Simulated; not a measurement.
Single-point calculation of PbS

- system: PbS (4 atoms in the cell)
- method: DFT, PBE, plane waves, PAW, spin-orbit coupling

The structure derives from an entry of the Crystallography Open Database.

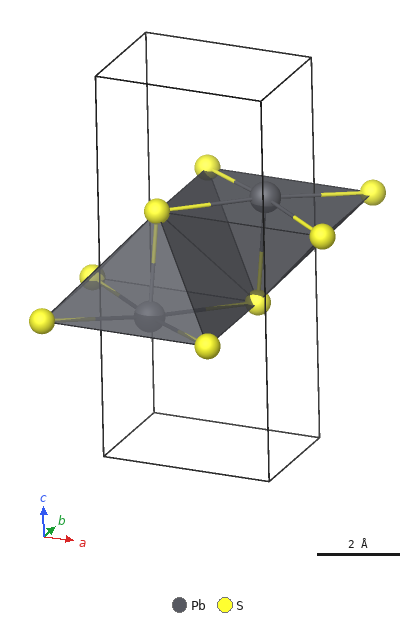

Figure 1. The structure (polyhedral view of the cell of the calculation, with the vacuum cut short, seen slightly off an axis; polyhedra are completed across the faces of the cell). An atom can appear more than once, as a periodic image.

**The input**
```yaml
crystal:
  lattice:
    - [3.0010578035, -3.0036760374, -0.0001027156]
    - [3.0010578035, 3.0036760374, -0.0001027156]
    - [-1.1027019918, 0.0, 11.077042918]
  atoms:
    - { symbol: Pb, position: [0.7734373237, 0.7734373237, 0.6269512886] }
    - { symbol: Pb, position: [0.2265626763, 0.2265626763, 0.3730487114] }
    - { symbol: S, position: [0.2712708833, 0.2712708833, 0.6159437421] }
    - { symbol: S, position: [0.7287291167, 0.7287291167, 0.3840562579] }
  symmetry: { detect: false }
basis:
  ecutwfc: "300 eV"
  ecutrho_ratio: 4
kpoints:
  mp_grid: { grid: [6, 6, 4] }
hamiltonian:
  xc: pbe
scf:
  occupations: { method: gaussian, width: 0.05 }
output:
  forces: true
  stress: true
magnetization:
  noncollinear: true
  spin_orbit: true
```

Machine: 8 threads of Intel Xeon (Granite Rapids), 32 GiB of memory available, shared host.

Launch command:
```bash
dft run input.yaml --threads 8 --pin off --max-ram 15360MiB --backend cpu --events-out ev --progress --plain --runs-dir out
```

**What the program printed**
```
Warning: basis.ecutwfc = 300 eV is below the records' recommended 420 eV, and the density's cutoff is lower with it unless basis.ecutrho_ratio is high enough to keep the records' density cutoff: compare with a run at a higher cutoff
Warning: basis.ecutrho_ratio = 4 (ecutrho = 1200 eV) is below the records' recommended 1680 eV
Engine: dft, x86_64-unknown-linux-gnu
Pseudopotentials: kind: paw_fr
Pseudopotential: Pb, paw_fr, valence charge 14, recommended cutoff 420 eV (normal), Pb.paw#standard-fr
Pseudopotential: S, paw_fr, valence charge 6, recommended cutoff 420 eV (normal), S.paw#standard-fr
Functional definition: PBE
  parameter kappa = 0.804
  parameter beta = 0.06672455060314922
  exchange = pbe_x(kappa = kappa, mu = beta*pi^2/3)
  correlation = pbe_c(beta = beta)
non-collinear run that drives no moment, with spin-orbit: no starting moment large enough to seed its density (crystal.atoms[].spin), no starting occupations that ask for one, no magnetisation constraint and no magnetic field, so the semilocal B_xc is pinned to zero
Crystal: 4 atoms, lattice volume = 199.701 Å³
Basis set: ecut = 300 eV, 2343 PW (Γ), exchange–correlation on 48×48×128 points (8 copies of the dense FFT grid, shifted against one another)
Bands: 48, of which v1, the nominal top of the filled ones, is band 40 counted from 1 (39 counted from 0)
Symmetry: 1 space group operations
k-points: 144
Projection manifold: j_resolved (fully-relativistic pseudo-atomic orbitals)
Non-local potential: Pb, projectors of the file, l = 0: 2, l = 1: 4, l = 2: 4, l = 3: 4
Non-local potential: S, projectors of the file, l = 0: 2, l = 1: 4, l = 2: 4
PAW form: soft (Blöchl's): semilocal exchange-correlation on the pseudo side does not see the compensation charge
PAW one-centre angular grid: Pb, 590 points (default); XC on 96 Gauss nodes
PAW one-centre angular grid: S, 110 points (default); XC on 64 Gauss nodes
Initial density: superposition of atomic densities (neutral atoms: chi_scale 0, normalization atom)
Initial wavefunctions: pseudopotential atomic-orbital guess
Functional: x = pbe(κ = 0.804, μ = 0.2195149727645171), c = pbe(β = 0.06672455060314922)
SCF iter   1: F=—  HF=-25696.949601 eV  |F-HF|=—  |Δ(HF+E_count)|=         —  Δρ=2.88e-2  dr2=4.16e0  dr2_m=6.23e-9 (ungated)  ethr=3.10e-3  |M|=1.07e-5 ∫|m|=4.12e-4 μB  |m|>n=0.0e0 m-floor=0.0e0 τ_xc=0.0e0  β_m=0.30  ⟨swp⟩=8.1  Hψ=37215  notcnv=0
preconditioner: auto → Resta (q_TF=auto, 2.087 Å⁻¹)  ε∞=2.5  [insulator: Δε(μ)=2.135 eV  Ē_g=13.526 eV  σ=0.050 eV  W_gap=1.00  n_scr=26 (ndim 8)  ℏωp=16.6 eV  f_vac=0.391  D(μ)=0.00/eV (n_scr^D=0)  ε∞_Penn≈2.5]
spin=Noncollinear: Resta preconditioning applied to the charge; magnetization (m_x, m_y, m_z) channels mix plain (no charge-response kernel on spin).
SCF iter   2: F=—  HF=-25696.021758 eV  |F-HF|=—  |Δ(HF+E_count)|=   9.28e-1  Δρ=1.45e-2  dr2=9.83e-1  dr2_m=6.46e-10 (ungated)  ethr=3.10e-3  |M|=1.57e-6 ∫|m|=8.00e-5 μB  |m|>n=0.0e0 m-floor=0.0e0 τ_xc=0.0e0  β_m=0.43  ⟨swp⟩=2.6  Hψ=10570  notcnv=0  defer=508
SCF iter   3: F=—  HF=-25695.798674 eV  |F-HF|=—  |Δ(HF+E_count)|=   2.23e-1  Δρ=5.75e-3  dr2=6.99e-2  dr2_m=1.63e-10 (ungated)  ethr=2.46e-3  |M|=6.14e-7 ∫|m|=4.88e-5 μB  |m|>n=0.0e0 m-floor=0.0e0 τ_xc=0.0e0  β_m=0.72  ⟨swp⟩=2.8  Hψ=9100  notcnv=0  defer=508
SCF iter   4: F=—  HF=-25695.797677 eV  |F-HF|=—  |Δ(HF+E_count)|=   9.97e-4  Δρ=1.00e-3  dr2=6.86e-3  dr2_m=2.25e-9 (ungated)  ethr=1.75e-4  |M|=1.08e-7 ∫|m|=1.54e-5 μB  |m|>n=0.0e0 m-floor=0.0e0 τ_xc=0.0e0  β_m=0.79  ⟨swp⟩=2.9  Hψ=11108  notcnv=0  defer=510
SCF iter   5: F=—  HF=-25695.796601 eV  |F-HF|=—  |Δ(HF+E_count)|=   1.08e-3  Δρ=3.62e-4  dr2=6.62e-4  dr2_m=3.09e-11 (ungated)  ethr=1.71e-5  |M|=3.67e-8 ∫|m|=4.80e-6 μB  |m|>n=0.0e0 m-floor=0.0e0 τ_xc=0.0e0  β_m=0.87  ⟨swp⟩=2.0  Hψ=8855  notcnv=0  defer=510
SCF iter   6: F=—  HF=-25695.796681 eV  |F-HF|=—  |Δ(HF+E_count)|=   7.99e-5  Δρ=1.57e-4  dr2=1.79e-4  dr2_m=4.53e-11 (ungated)  ethr=1.65e-6  |M|=1.49e-8 ∫|m|=1.42e-6 μB  |m|>n=0.0e0 m-floor=0.0e0 τ_xc=0.0e0  β_m=0.86  ⟨swp⟩=3.0  Hψ=12074  notcnv=0  defer=510
SCF iter   7: F=—  HF=-25695.796722 eV  |F-HF|=—  |Δ(HF+E_count)|=   4.18e-5  Δρ=4.17e-5  dr2=1.41e-5  dr2_m=2.85e-12 (ungated)  ethr=4.49e-7  |M|=3.50e-8 ∫|m|=6.98e-7 μB  |m|>n=0.0e0 m-floor=0.0e0 τ_xc=0.0e0  β_m=0.88  ⟨swp⟩=2.6  Hψ=10742  notcnv=0  defer=510
SCF iter   8: F=—  HF=-25695.796810 eV  |F-HF|=—  |Δ(HF+E_count)|=   8.77e-5  Δρ=3.85e-5  dr2=1.30e-5  dr2_m=4.64e-14 (ungated)  ethr=3.51e-8  |M|=4.75e-8 ∫|m|=3.68e-7 μB  |m|>n=0.0e0 m-floor=0.0e0 τ_xc=0.0e0  β_m=0.73  ⟨swp⟩=2.4  Hψ=10352  notcnv=0  defer=510
SCF iter   9: F=—  HF=-25695.796811 eV  |F-HF|=—  |Δ(HF+E_count)|=   7.18e-7  Δρ=9.23e-6  dr2=4.65e-7  dr2_m=4.12e-14 (ungated)  ethr=3.25e-8  |M|=2.71e-8 ∫|m|=2.37e-7 μB  |m|>n=0.0e0 m-floor=0.0e0 τ_xc=0.0e0  β_m=0.79  ⟨swp⟩=2.0  Hψ=7934  notcnv=0  defer=510
SCF iter  10: F=-25695.796812 eV  HF=-25695.796812 eV  |F-HF|=8.33e-8  |Δ(HF+E_count)|=   1.38e-6  Δρ=1.82e-6  dr2=1.14e-8  dr2_m=2.12e-14 (ungated)  ethr=2.50e-10  |M|=6.68e-11 ∫|m|=8.57e-9 μB  |m|>n=0.0e0 m-floor=0.0e0 τ_xc=0.0e0  ⟨swp⟩=4.3  Hψ=21817  notcnv=0
SCF 1 converged in 10 iterations: F = -25695.796812 eV  dr2 = 1.14e-8
  greatest PAW one-centre occupation: 0.982 electrons in one spin orbital (limit 2), on the Pb atom at site 1 (counted from 0), in its partial waves of l = 2
```

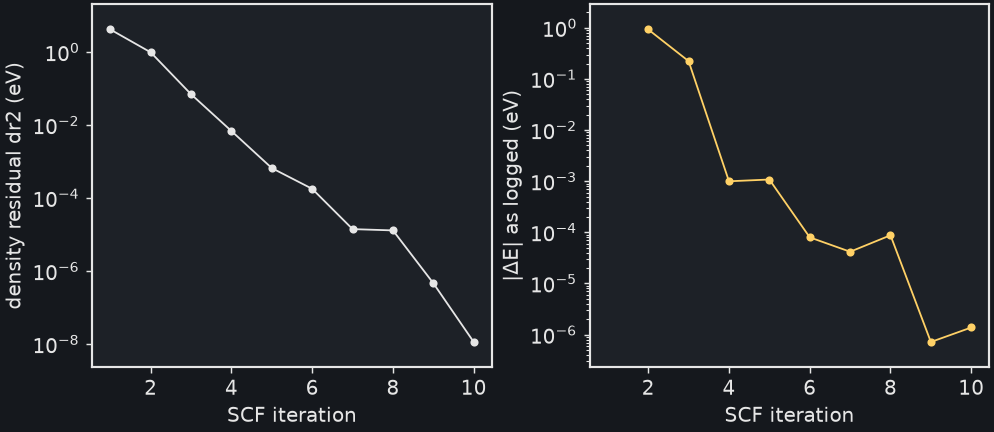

Figure 2. Convergence of the self-consistent field: density residual dr2 and size of the energy change against the SCF iteration. The residual falls at every step.

```
SCF converged after 10 iterations
Magnetization: |M| = 0.0000 μB,  M = (-0.0000, -0.0000, +0.0000) μB
Absolute magnetization: 0.0000 μB (∫|m|, with the PAW one-centre terms)
  site 0: m = (+0.0000, -0.0000, +0.0000) μB, |m| = 0.0000 μB  (R = 1.11 Å)
  site 1: m = (+0.0000, +0.0000, -0.0000) μB, |m| = 0.0000 μB  (R = 1.11 Å)
  site 2: m = (-0.0000, -0.0000, +0.0000) μB, |m| = 0.0000 μB  (R = 1.11 Å)
  site 3: m = (-0.0000, -0.0000, -0.0000) μB, |m| = 0.0000 μB  (R = 1.11 Å)
Free energy (F): -25695.796812 eV
Harris-Foulkes:  -25695.796812 eV  (|F-HF|=8.33e-8)
Internal energy: -25695.796812 eV  (E = F + TS)
E sigma→0 (E₀):  -25695.796812 eV
Fermi energy:    2.487766 eV
--- Per-component energies (eV) ---
  E_band       = -343.991846
  E_kinetic    = 788.894554
  E_local      = -6832.988521  (includes V_loc(G=0)·N_el)
  E_nonlocal   = 756.759077
  E_hartree    = 3028.244983
  E_xc         = -635.684250
  E_vxc        = -439.346773  (∫ρ·V_xc dr)
  E_paw        = -22086.839299  (= ΣΔE_a)
  E_vpaw       = -673.798953  (= ΣTr[D̂ρ^β])
  E_aug_tail   = 0.000508  (compensation charges beyond the density's cutoff)
  E_ewald      = -714.183865
  E_smearing   = -0.000000  (= −TS)
  E_closure    = -0.000000  (closes the sum)
  Σ components = -25695.796812   (vs F -25695.796812, Δ=0.00e0)
--- Forces (eV/Å), atoms counted from 1 ---
  atom   1  Pb    -0.00042637    -0.00000014    -0.04605751
  atom   2  Pb     0.00042624     0.00000019     0.04601583
  atom   3  S      0.00042245     0.00000017    -0.07141532
  atom   4  S     -0.00042244    -0.00000012     0.07144330
  max |Σ_I F_I| component: 1.37e-5 eV/Å
--- Stress (GPa, compression-positive) ---
        0.061771       0.000000      -0.000081
        0.000000       0.014156       0.000000
       -0.000081       0.000000      -0.254673
  P = ⅓ Tr σ = -0.0596 GPa (-0.596 kbar)
```

**Key numbers**

| quantity | value |
| --- | --- |
| outcome | converged |
| space group (tolerance 0.01 Å) | C2/m (12) |
| electrons treated | 40 |
| free energy | −25695.7968 eV |
| Fermi energy | 2.488 eV |
| net moment of the cell | 0.00 μB |
| integrated absolute moment | 0.00 μB |
| pressure | −0.06 GPa |
| largest force (length of the vector) | 0.071 eV/Å |
| wall time | 12 s (CPU time 94 s) |
| peak memory | 2.1 GiB |

**Notes**

Settings chosen away from the usual ones: basis.ecutwfc = "300 eV", crystal.symmetry = {"detect": false}. These settings are looser than, or depart from, a standard set-up, so the numbers are not reference values for this system. The program warns: the cutoff is below the recommended one.
